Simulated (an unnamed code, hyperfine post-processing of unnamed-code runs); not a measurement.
## Fermi-contact shifts in KCrF3

How far does Cr shift the 19F and 39K resonances of KCrF3 at 320 K?

Main program and level: unnamed code; DFT, PBEsol+U, plane-wave PAW, default files (PAW set soft_2), collinear spin, scalar-relativistic.

In doubt: where a d or f shell is part filled, a hybrid can land on a higher state (unnamed code), so the values of those runs are not to be relied on.

## 1. The structure

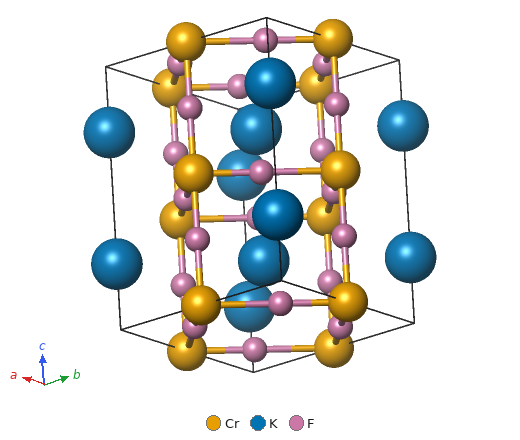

Start, viewed from a free direction; chromium orange, potassium blue, fluorine pink. This picture shows the conventional cell, with its axes. Some periodic images of atoms are drawn too.

The cell is an entry of the Crystallography Open Database; it need not be the form that is stable at ambient conditions. The atoms were relaxed beforehand at this level of theory at fixed cell, with all moments parallel.

## 2. The ferromagnetic state

With all Cr moments parallel, the spin density at each nucleus is that of the fully magnetised paramagnet. A Hubbard U holds the open shell closer to the ion than the plain functional does, which changes how much spin reaches the ligands.

input.yaml reads:

```yaml
crystal:
  lattice:
    - [-3.02615, 3.02615, 4.01098]
    - [3.02615, -3.02615, 4.01098]
    - [3.02615, 3.02615, -4.01098]
  atoms:
    - { symbol: Cr, position: [0.0, 0.5, 0.5], spin: 4.0 }
    - { symbol: Cr, position: [0.5, 0.0, 0.5], spin: 4.0 }
    - { symbol: K, position: [0.75, 0.75, 0.0] }
    - { symbol: K, position: [0.25, 0.25, 0.0] }
    - { symbol: F, position: [0.7698947063, 0.7301052937, 0.5] }
    - { symbol: F, position: [0.2698947063, 0.7698947063, 0.0397894127] }
    - { symbol: F, position: [0.2301052937, 0.2698947063, 0.5] }
    - { symbol: F, position: [0.7301052937, 0.2301052937, 0.9602105873] }
    - { symbol: F, position: [0.25, 0.75, 0.5] }
    - { symbol: F, position: [0.75, 0.25, 0.5] }
magnetization:
  spin_polarized: true
kpoints:
  mp_grid: { grid: [6, 6, 6] }
scf:
  lower_state_search: "off"
  occupations: { method: fermi_dirac, width: 0.02 }
hamiltonian:
  xc: pbesol
  hubbard: [{ species: Cr, l: d, u_eff: 3.7 }]
output:
  efg:
    contact_densities: true
    quadrupole_moments_barn: { Cr: -0.15, K: 0.0603 }
  forces: false
  write_density: true
  write_potential: true
  elf: true
  volumetric_format: npy
```

On the command line:

```console
$ dft run input.yaml --threads 4 --pin off --max-ram 8192MiB --backend cpu --events-out ev --progress --plain --runs-dir out
```

Numbers of over 12 decimals in the logs are rounded to 6 here.

The log of the run:

```text
[a pick of lines, long numbers rounded; other set-up, energy and force rows are left out]
Functional definition: PBEsol
Crystal: 10 atoms, lattice volume = 146.924 Å³
Basis set: ecut = 420 eV, 2909 PW (Γ)
Symmetry: 16 space group operations
Magnetic group: BNS 140.541 (UNI 1201), of the structure as read, at distance tolerance 5.3e-5 Å
k-points: 30 of 216
Functional: x = pbesol(κ = 0.804, μ = 0.123457), c = pbesol(β = 0.046)
SCF iter   1: F=—  HF=-14550.013843 eV  |F-HF|=—  |Δ(HF+E_count)|=         —  Δρ=1.40e-1 (↑1.40e-1 ↓8.82e-2)  dr2=6.09e1  dr2_m=2.25e0  M=8.000 μB ∫|m|=8.901 μB  β_m=0.30  ethr=3.10e-3  ⟨swp⟩=7.4  Hψ=14023  notcnv=0  defer=7
preconditioner: auto → Kerker (q_TF=auto, 2.505 Å⁻¹)  [metal: Δε(μ)=0.008 eV  Ē_g=12.813 eV  σ=0.020 eV  W_gap=0.10  n_scr=42 (ndim 8)  ℏωp=25.3 eV  f_vac=0.009  D(μ)=0.96/eV (n_scr^D=0)]
SCF iter   2: F=—  HF=-14538.649188 eV  |F-HF|=—  |Δ(HF+E_count)|=    1.14e1  Δρ=4.40e-2 (↑4.40e-2 ↓2.32e-2)  dr2=6.05e0  dr2_m=5.12e-1  M=8.000 μB ∫|m|=8.520 μB  β_m=0.30  ethr=3.10e-3  ⟨swp⟩=3.7  Hψ=7713  notcnv=0  defer=355
preconditioner: auto → Resta (q_TF=auto, 2.505 Å⁻¹)  ε∞=4.1  [insulator: Δε(μ)=0.064 eV  Ē_g=14.350 eV  σ=0.020 eV  W_gap=0.67  n_scr=42 (ndim 8)  ℏωp=25.3 eV  f_vac=0.013  D(μ)=0.86/eV (n_scr^D=0)  ε∞_Penn≈4.1]
SCF iter   3: F=—  HF=-14537.987970 eV  |F-HF|=—  |Δ(HF+E_count)|=   6.61e-1  Δρ=2.54e-2 (↑2.54e-2 ↓1.41e-2)  dr2=1.92e0  dr2_m=1.98e-1  M=8.000 μB ∫|m|=8.363 μB  β_m=0.50  ethr=3.10e-3  ⟨swp⟩=3.4  Hψ=5708  notcnv=0  defer=358
SCF iter   4: F=—  HF=-14538.371926 eV  |F-HF|=—  |Δ(HF+E_count)|=   3.84e-1  Δρ=1.06e-2 (↑1.06e-2 ↓6.27e-3)  dr2=3.93e-1  dr2_m=3.48e-2  M=8.000 μB ∫|m|=8.232 μB  β_m=0.59  ethr=2.18e-3  ⟨swp⟩=3.4  Hψ=6895  notcnv=0  defer=330
SCF iter   5: F=—  HF=-14538.466064 eV  |F-HF|=—  |Δ(HF+E_count)|=   9.41e-2  Δρ=3.74e-3 (↑3.74e-3 ↓2.57e-3)  dr2=4.85e-2  dr2_m=3.79e-3  M=8.000 μB ∫|m|=8.149 μB  β_m=0.74  ethr=4.47e-4  ⟨swp⟩=4.1  Hψ=6783  notcnv=0  defer=330
SCF iter   6: F=—  HF=-14538.460434 eV  |F-HF|=—  |Δ(HF+E_count)|=   5.63e-3  Δρ=1.17e-3 (↑1.17e-3 ↓8.81e-4)  dr2=6.69e-3  dr2_m=2.44e-4  M=8.000 μB ∫|m|=8.138 μB  β_m=0.82  ethr=5.51e-5  ⟨swp⟩=3.8  Hψ=5683  notcnv=0  defer=333
SCF iter   7: F=—  HF=-14538.460442 eV  |F-HF|=—  |Δ(HF+E_count)|=   8.23e-6  Δρ=6.04e-4 (↑6.04e-4 ↓5.88e-4)  dr2=1.32e-3  dr2_m=6.55e-6  M=8.000 μB ∫|m|=8.132 μB  β_m=0.78  ethr=7.60e-6  ⟨swp⟩=3.0  Hψ=6137  notcnv=0  defer=329
SCF iter   8: F=—  HF=-14538.460300 eV  |F-HF|=—  |Δ(HF+E_count)|=   1.43e-4  Δρ=2.91e-4 (↑2.91e-4 ↓2.06e-4)  dr2=2.06e-4  dr2_m=8.04e-6  M=8.000 μB ∫|m|=8.131 μB  β_m=0.77  ethr=1.50e-6  ⟨swp⟩=2.0  Hψ=5525  notcnv=0  defer=329
SCF iter   9: F=—  HF=-14538.460306 eV  |F-HF|=—  |Δ(HF+E_count)|=   5.99e-6  Δρ=5.99e-5 (↑5.99e-5 ↓3.26e-5)  dr2=8.45e-6  dr2_m=1.13e-6  M=8.000 μB ∫|m|=8.132 μB  β_m=0.86  ethr=2.35e-7  ⟨swp⟩=2.0  Hψ=4847  notcnv=0  defer=329
SCF iter  10: F=—  HF=-14538.460311 eV  |F-HF|=—  |Δ(HF+E_count)|=   5.03e-6  Δρ=3.50e-5 (↑3.50e-5 ↓1.59e-5)  dr2=2.08e-6  dr2_m=2.59e-7  M=8.000 μB ∫|m|=8.132 μB  β_m=0.84  ethr=9.60e-9  ⟨swp⟩=2.0  Hψ=5815  notcnv=0  defer=329
SCF iter  11: F=—  HF=-14538.460311 eV  |F-HF|=—  |Δ(HF+E_count)|=   3.41e-7  Δρ=1.14e-5 (↑1.14e-5 ↓5.60e-6)  dr2=2.78e-7  dr2_m=5.33e-8  M=8.000 μB ∫|m|=8.132 μB  β_m=0.92  ethr=2.37e-9  ⟨swp⟩=2.0  Hψ=5727  notcnv=0  defer=329
SCF iter  12: F=-14538.460312 eV  HF=-14538.460312 eV  |F-HF|=2.63e-8  |Δ(HF+E_count)|=   3.07e-7  Δρ=3.10e-6 (↑3.10e-6 ↓1.82e-6)  dr2=2.15e-8  dr2_m=3.43e-9  M=8.000 μB ∫|m|=8.132 μB  ethr=1.14e-10  ⟨swp⟩=12.0  Hψ=13427  notcnv=0
SCF 1 converged in 12 iterations: F = -14538.460312 eV  dr2 = 2.15e-8
SCF converged after 12 iterations
Magnetization: 8.0000 μB (48.0000 up, 40.0000 down)
Absolute magnetization: 8.1408 μB (∫|ρ↑−ρ↓|, with the PAW one-centre terms)
Per-site moments (μB) at R_I (Å): [(3.073761, 0.812430), (3.073761, 0.812430), (0.00312556, 1.211780), (0.00312556, 1.211780), (0.019800, 0.812430), (0.019800, 0.812430), (0.019800, 0.812430), (0.019800, 0.812430), (0.011229, 0.827264625), (0.011229, 0.827264625)]
Free energy (F): -14538.460312 eV
Fermi energy:    7.546198 eV
--- PAW observables at the nuclei: V_zz in 10²¹ V/m², potentials from the cell's mean, atoms counted from 1 ---
  atom   1  Cr V_zz =    -6.043055   η = 0.1667   by run symmetry: allowed   C_q = +21.9181 MHz
            electrostatic potential = -2855.336453 V   contact ρ = 76125.090243 e/Å³   contact ρ_s (e/Å³): all electrons -2.869495, valence +4.224172
  atom   2  Cr V_zz =    -6.043055   η = 0.1667   by run symmetry: allowed   C_q = +21.9181 MHz
            electrostatic potential = -2855.336453 V   contact ρ = 76125.090243 e/Å³   contact ρ_s (e/Å³): all electrons -2.869495, valence +4.224172
  atom   3  K  V_zz =    -0.139022   η = 0.0000   by run symmetry: allowed   C_q = -0.2027 MHz
            electrostatic potential = -2065.254024 V   contact ρ = 34664.736306 e/Å³   contact ρ_s (e/Å³): all electrons +0.017302, valence +0.018516
  atom   4  K  V_zz =    -0.139022   η = 0.0000   by run symmetry: allowed   C_q = -0.2027 MHz
            electrostatic potential = -2065.254024 V   contact ρ = 34664.736306 e/Å³   contact ρ_s (e/Å³): all electrons +0.017302, valence +0.018516
  atom   5  F  V_zz =    +7.047612   η = 0.0785   by run symmetry: allowed
            electrostatic potential = -736.714590 V   contact ρ = 3109.237246 e/Å³   contact ρ_s (e/Å³): all electrons +0.587363, valence +0.649837
  atom   6  F  V_zz =    +7.047612   η = 0.0785   by run symmetry: allowed
            electrostatic potential = -736.714590 V   contact ρ = 3109.237246 e/Å³   contact ρ_s (e/Å³): all electrons +0.587363, valence +0.649837
  atom   7  F  V_zz =    +7.047612   η = 0.0785   by run symmetry: allowed
            electrostatic potential = -736.714590 V   contact ρ = 3109.237246 e/Å³   contact ρ_s (e/Å³): all electrons +0.587363, valence +0.649837
  atom   8  F  V_zz =    +7.047612   η = 0.0785   by run symmetry: allowed
            electrostatic potential = -736.714590 V   contact ρ = 3109.237246 e/Å³   contact ρ_s (e/Å³): all electrons +0.587363, valence +0.649837
  atom   9  F  V_zz =    +9.255854   η = 0.0000   by run symmetry: allowed
            electrostatic potential = -736.222643 V   contact ρ = 3108.448408 e/Å³   contact ρ_s (e/Å³): all electrons -0.058768, valence -0.045254
  atom  10  F  V_zz =    +9.255854   η = 0.0000   by run symmetry: allowed
            electrostatic potential = -736.222643 V   contact ρ = 3108.448408 e/Å³   contact ρ_s (e/Å³): all electrons -0.058768, valence -0.045254
--- Band table (eV; the first three rows and the last of 60) ---
  k-point 0 ↑: bands = ["-65.2948", "-65.2944", "-37.0294", "-37.0294", "-36.9574", "-36.9432", "-36.4697", "-36.4697", "-23.1727", "-23.1421", "-17.4352", "-17.1478", "-16.7587", "-16.6755", "-16.6133", "-16.6133", "-6.8827", "-6.8384", "-6.8384", "-6.7308", "-6.7308", "-6.6811", "-1.1565", "0.0131", "0.0131", "0.0259", "0.1742", "0.2323", "0.5281", "0.5281", "0.5499", "1.8526", "1.8526", "2.1009", "2.1886", "2.1886", "2.1919", "2.2445", "2.3857", "2.3857", "4.1206", "4.1206", "4.4375", "5.5280", "5.5482", "5.5482", "5.6286", "6.1114", "8.7473", "9.5136", "10.0855", "12.3206", "12.3814", "12.3814", "12.4470", "12.5514", "14.6261", "14.9023"]
  k-point 1 ↑: bands = ["-65.2948", "-65.2944", "-37.0294", "-37.0294", "-36.9575", "-36.9431", "-36.4697", "-36.4697", "-23.1700", "-23.1466", "-17.4295", "-17.1499", "-16.7454", "-16.6850", "-16.6317", "-16.6158", "-6.8626", "-6.8222", "-6.7972", "-6.7299", "-6.7268", "-6.6765", "-1.1065", "-0.0554", "0.0717", "0.1093", "0.2478", "0.2503", "0.4893", "0.5372", "0.6539", "1.6808", "1.7336", "1.9139", "1.9870", "1.9936", "2.1362", "2.2961", "2.3122", "2.3819", "4.1231", "4.3430", "4.6154", "5.4189", "5.4489", "5.5382", "5.7912", "6.1243", "8.9017", "9.5703", "10.0462", "12.4375", "12.5575", "12.6450", "12.7097", "12.7269", "14.4825", "14.5375"]
  k-point 2 ↑: bands = ["-65.2952", "-65.2943", "-37.0295", "-37.0294", "-36.9575", "-36.9431", "-36.4697", "-36.4697", "-23.1647", "-23.1552", "-17.4204", "-17.1537", "-16.7442", "-16.7116", "-16.6305", "-16.6206", "-6.8217", "-6.7894", "-6.7280", "-6.7188", "-6.7128", "-6.6674", "-1.0388", "-0.1948", "0.0373", "0.1607", "0.2907", "0.3475", "0.5662", "0.8317", "0.9287", "1.2571", "1.4296", "1.5981", "1.8562", "1.9282", "2.0194", "2.0855", "2.1257", "2.3740", "4.1282", "4.7206", "4.9467", "5.2106", "5.2604", "5.5271", "5.8611", "6.0340", "8.7712", "10.0285", "10.4866", "12.6389", "12.7614", "12.9608", "13.3010", "13.3840", "13.8068", "14.3795"]
  k-point 29 ↓: bands = ["-61.5039", "-61.5038", "-33.6501", "-33.6501", "-33.3680", "-33.3430", "-32.2425", "-32.2425", "-23.1528", "-23.1410", "-17.2513", "-17.0987", "-16.8041", "-16.5679", "-16.5679", "-16.5165", "-6.7559", "-6.7559", "-6.7458", "-6.6859", "-6.6859", "-6.6333", "-0.3391", "0.0811", "0.5945", "0.9827", "1.0076", "1.0076", "1.0098", "1.3129", "1.3129", "1.4414", "1.4414", "1.5225", "1.9413", "1.9413", "1.9712", "2.1631", "2.1631", "2.5067", "10.8824", "11.3596", "11.4137", "11.4444", "11.4444", "11.7627", "11.7627", "11.9606", "11.9654", "12.1034", "12.7170", "13.2018", "13.3726", "13.4436", "13.9432", "14.0493", "14.0493", "14.6548"]
Occupation matrices written to <dir>
```

It took 11 s on 4 threads of Arm Neoverse V2, shared host; peak memory 0.84 GiB.

The cell holds 8.00 μB on 2 Cr, so S = 2.00. The contact field is B = (2μ₀/3) μB ρ_s, 7.769 T for 1 e/Å³, and A_iso = γB/(2πS) sums over all ions. The valence part leaves out the polarisation of the shells that the files keep in the core (H has none; for Li and Na most or all inner electrons count as valence):

```tsv
site	atom	atoms in cell	links to Cr	field (T)	valence part (T)	A_iso (MHz)
F(1)	5	4	bonded to 2 Cr at 1.97 to 2.31 Å	4.56	5.05	91.4
F(2)	9	2	bonded to 2 Cr at 2.01 Å	-0.457	-0.352	-9.15
K	3	2	8 Cr through links of 87 to 93° (24)	0.134	0.144	0.134
```

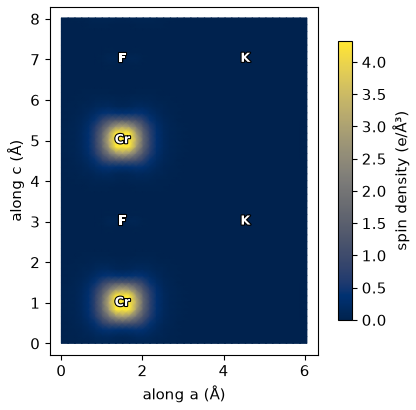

Spin density in the ac plane of the conventional cell at fractional y = 0.000, with atoms of Cr and K and F within 0.2 Å of it. The map starts off the cell's origin, so that atoms lie inside it.

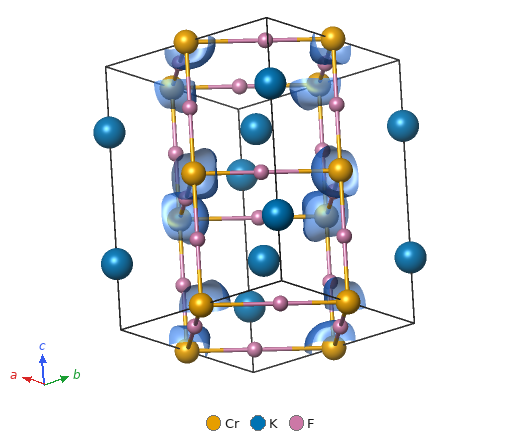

Surface of spin density = 0.38 e/Å³, which holds about 70 % of the integral of its size.

## 3. Reversing single moments

Above the ordering point the moments are not free: their couplings set the Weiss constant, which scales every shift. Reversing one ion measures these couplings, and shows at once how much of each shift that ion sends.

input.yaml, as its differences from that of step 2:

```diff
@@ -6,4 +6,4 @@
   atoms:
-    - { symbol: Cr, position: [0.0, 0.5, 0.5], spin: 4.0 }
-    - { symbol: Cr, position: [0.5, 0.0, 0.5], spin: 4.0 }
+    - { symbol: Cr, position: [0.0, 0.5, 0.5], spin: -3.1 }
+    - { symbol: Cr, position: [0.5, 0.0, 0.5], spin: 3.1 }
     - { symbol: K, position: [0.75, 0.75, 0.0] }
@@ -31,5 +31 @@
   forces: false
-  write_density: true
-  write_potential: true
-  elf: true
-  volumetric_format: npy
```

The log of the run:

```text
[a pick of lines, long numbers rounded; other set-up, energy and force rows are left out]
[...]
atom   1  Cr V_zz =    -6.665229   η = 0.0443   by run symmetry: allowed   C_q = +24.1747 MHz
[...]
atom   2  Cr V_zz =    -6.665405   η = 0.0443   by run symmetry: allowed   C_q = +24.1753 MHz
[...]
atom   3  K  V_zz =    -0.138015   η = 0.0012   by run symmetry: allowed   C_q = -0.2012 MHz
[...]
atom   4  K  V_zz =    -0.138015   η = 0.0012   by run symmetry: allowed   C_q = -0.2012 MHz
[...]
atom   5  F  V_zz =    +6.722864   η = 0.0817   by run symmetry: allowed
[...]
atom   6  F  V_zz =    +6.722999   η = 0.0817   by run symmetry: allowed
[...]
atom   7  F  V_zz =    +6.722864   η = 0.0817   by run symmetry: allowed
[...]
atom   8  F  V_zz =    +6.722999   η = 0.0817   by run symmetry: allowed
[...]
atom   9  F  V_zz =    +9.154343   η = 0.0000   by run symmetry: allowed
[...]
atom  10  F  V_zz =    +9.154343   η = 0.0000   by run symmetry: allowed
[...]
Occupation matrices written to <dir>
```

Run time: 14 s. Hardware: 4 threads; peak memory 1 GiB; 53 s of CPU time.

The parallel state has -14538.4603 eV at zero smearing. Each flip reverses one ion with all its periodic images. It gives an energy and, by half the change of the contact field, the share of that set of ions in each shift at 320 K (ppm; atoms of one site can get unlike shares):

```tsv
atom reversed	energy (eV)	change (meV)	F(1)	F(2)	K
Cr1	-14538.4094	50.9	-887 / 20000	-959	282
```

In mean-field theory Θ = ΔE (S + 1) / (6 S k_B): Θ = 148 K. Couplings between an ion and its own images are missing, but in this cell they lie beyond the nearest magnetic neighbours. Θ = 0 is used for the shifts.

## 4. Cost against result

Spin transfer to the ligands hangs on how far the functional delocalises the open shell, so other levels show how much the fields depend on it.

Contact fields (T) with all moments parallel; times on 4 threads of Arm Neoverse V2, shared host. B3LYP ran on a 4×4×4 mesh, against 6×6×6 for the first row.

```tsv
level	moment (μB)	time	F(1)	F(2)	K
PBEsol +U Cr 3.7 eV	8.00	11 s	4.56	-0.457	0.134
PBEsol +U Cr 4.5 eV	8.00	8.8 s	4.20	-0.506	0.112
LDA +U Cr 4.5 eV	8.00	13 s	3.86	-1.04	0.0386
B3LYP (in doubt)	8.00	73 s	5.83	0.884	0.00933
```

## 5. Scaling to the paramagnet

The shift is δ = B · g μB (S + 1) / (3 k_B (T − Θ)) with g = 2; at 320 K and Θ = 0 K one tesla gives 4198 ppm. The anisotropy is a sum over point dipoles on the Cr ions, scaled alike; on atoms bound to Cr, spin in their own p shell adds an anisotropy that this leaves out.

```tsv
site	nucleus	δ_iso (ppm)	with the calculated Θ	reduced anisotropy (ppm)	asymmetry
F(1)	19F	19200	35600	6200	0.03
F(2)	19F	-1920	-3560	7330	0.00
K	39K	564	1050	-155	0.00
```

The reduced anisotropy is δ_zz − δ_iso, with zz the principal value farthest from δ_iso. The Weiss constant adds its own doubt: exchange couplings from semilocal functionals with a U can miss even their sign, and a Θ lower by 100 K would lower every shift by 24 %.

## 6. Outcome

```json
{"spin of Cr": "2.00", "Weiss constant, mean field (rough, not used)": "148 K", "19F contact shift at 320 K, Θ = 0 K": "19200, -1920 ppm", "39K contact shift at 320 K, Θ = 0 K": "564 ppm"}
```

In words: At 320 K the Cr moments shift 19F on F(1) by 19200 ppm, 19F on F(2) by -1920 ppm and 39K on K by 564 ppm, scaled with a pure Curie law. No measured Weiss constant is at hand, and the one from single flips is too rough to scale with, so the shifts are given for a pure Curie law; each 30 K of Θ would move them by about 9 %. The calculated Θ of 148 K would multiply them by 1.86. Over the levels shown that keep the moment and carry no mark, the field at F(1) runs from 3.86 T (LDA +U Cr 4.5 eV) to 4.56 T (PBEsol +U Cr 3.7 eV). 2 further runs of this session (trial settings, or flips that did not finish) are not shown. All this holds only well above the ordering temperature and the strongest exchange, neither of which is computed. The orbital (chemical) shift and the pseudocontact shift from g anisotropy are not included. For anions bound to the magnetic ion the point-dipole anisotropy lacks the spin in their own p orbitals, and their lines are broad and relax fast. The dipole sum is for a spherical crystallite; bulk susceptibility, which broadens real lines, and quadrupolar couplings are left out.

[Logs are printed without paths, hosts, clocks, repeated set-up lines and the standing remarks that a program may print on its own settings, such as how far it seeks lower states.]

[Hosts, paths, dates, database ids (printed as entryN), source tags and the programs' standing remarks are cut or masked in the printed files.]
